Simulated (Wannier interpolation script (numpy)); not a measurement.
# Spin Hall conductivity of MoP by two programs

MoP in the hexagonal space group P6̄m2; a = 3.223 Å and c = 3.191 Å. The same cell went through two programs with PBEsol and spin–orbit coupling: the unnamed code with PAW potentials and a cutoff of 800 eV, Quantum ESPRESSO with norm-conserving potentials and 925 eV (self-consistent meshes 8 × 8 × 7 and 6 × 6 × 5); the first has Fermi–Dirac smearing of 0.05 eV, the second Gaussian smearing of 0.14 eV. Both sets of Wannier functions (5 × 5 × 4 k-points) were summed by one script, so the plot compares the states and their Wannier functions, not the sum. Here σ^z_xy means spin along z carried along x by a field along y, in units of (ħ/e) S/cm; papers that use ħ/2e print twice the number. Here x lies along a and z along c.

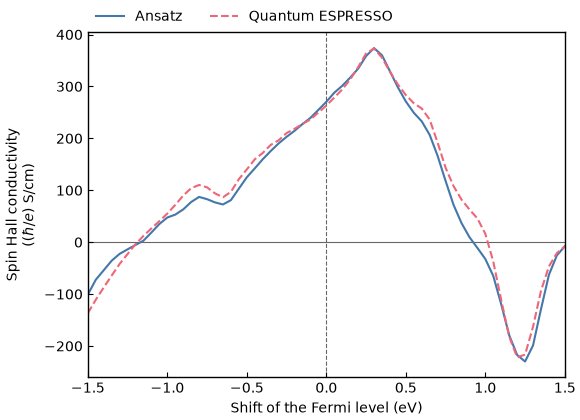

At the Fermi level the spin Hall conductivity σ^z_xy is 270 with the unnamed code and 263 (ħ/e) S/cm with Quantum ESPRESSO. Over the range shown the curves lie at most 57 (ħ/e) S/cm apart, at +0.95 eV, or 15 % of the largest value. This is the intrinsic part alone; skew scattering and side jump are left out.

Values given without a source come from calculations.

Wall times in the study that this comes from, which may hold more runs than are used here (PBEsol, spin-orbit, MoP, 2 atoms), on shared hosts:

| program | run | k-mesh | cutoff | hardware | wall time |
| --- | --- | --- | --- | --- | --- |
| Wannier interpolation script | sums over meshes up to 95×95×76 | 5×5×4 | 800 eV | 2 threads of Arm Neoverse N1 | 2 min |
| Quantum ESPRESSO's pw.x | SCF | 6×6×5 | 925.2 eV | 2 MPI ranks of Arm Neoverse N1 | 25 s |
| Quantum ESPRESSO's pw.x | states at fixed density | 5×5×4 | 925.2 eV | 2 MPI ranks of Arm Neoverse N1 | 3.5 min |
| Wannier interpolation script | sums over meshes up to 95×95×76 | 5×5×4 | 925.2 eV | 2 threads of Arm Neoverse N1 | 99 s |

Each time is that of one step. Some steps read the files of earlier runs, which need not all be listed here.
